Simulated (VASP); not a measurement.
# Bands of NbP along high-symmetry lines, by element

NbP, tetragonal, space group I4₁md (No. 109); a = 3.318 Å and c = 11.284 Å. A PBEsol calculation by VASP (9 × 9 × 9 k-points). The size of the dots shows how much of each state lies on each element, as shares of the weight projected on atoms.

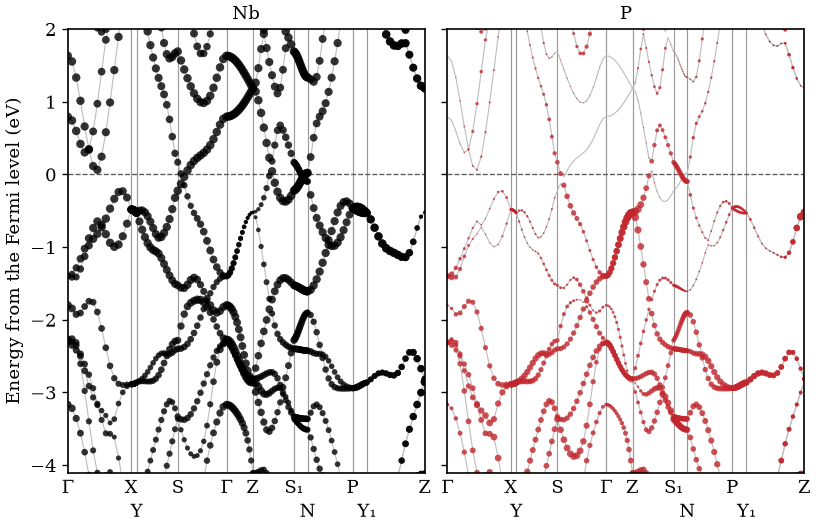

Within 0.3 eV of the Fermi level the states on these lines have 86 % of their weight on Nb and 14 % on P.

Measured cost: 79 s on 4 MPI ranks of AMD EPYC 9R45 (Zen 5), shared host (VASP, SCF and bands, PBEsol, NbP, 4 atoms, k-mesh 9×9×9, cutoff 400 eV).
